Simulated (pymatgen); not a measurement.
# From powder lines to a crystal structure

A compound of sodium and iodine in the ratio 1 : 1, with a density of 3.67 g/cm³, gives this powder pattern with X-rays of 1.1378 Å. What is its structure?

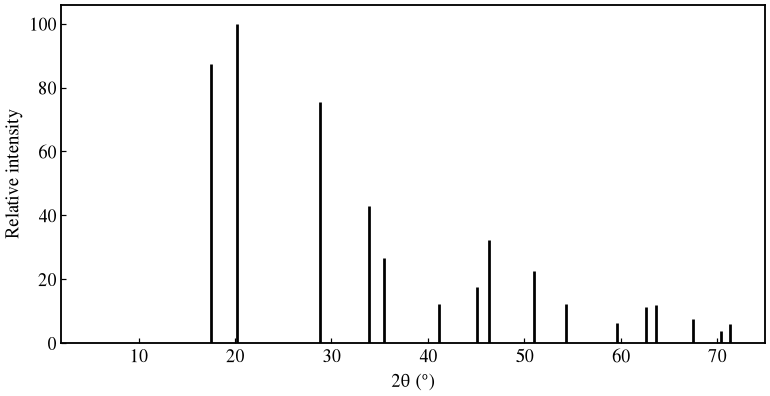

## Solution

1. With X-rays of 1.1378 Å the first seven lines stand at 2θ = 17.51°, 20.25°, 28.79°, 33.90°, 35.45°, 41.17° and 45.05°. Their sin² θ stand to each other as 3, 4, 8, 11, 12, 16 and 19, sums of three squares. Only lines with all indices odd or all even occur, so the lattice is face-centred cubic, with a = 6.473 Å.
2. A formula unit weighs 149.9 g/mol. With the density of 3.67 g/cm³ the cell holds ρa³N_A/M = 4.00 of them, so four.
3. Four sodium atoms on a face-centred lattice leave two likely places for the four iodine atoms: halfway along the edges (rock salt) or at a quarter of the cell's diagonals (zinc blende). In rock salt the two kinds scatter in phase for (200) and in opposite phase for (111); in zinc blende it is (200) that they weaken. Counting electrons, (200) should have about 1.3 times the intensity of (111) in rock salt and 0.33 times in zinc blende. The pattern shows 1.1, so it is rock salt.

NaI has the rock salt structure, space group Fm3̄m, a = 6.473 Å. Each atom has six neighbours of the other kind at a/2 = 3.24 Å. (The pattern is a simulation.)

Measured cost: 2.3 s on 1 thread of Arm Neoverse N1, shared host (pymatgen, X-ray powder pattern, NaI).
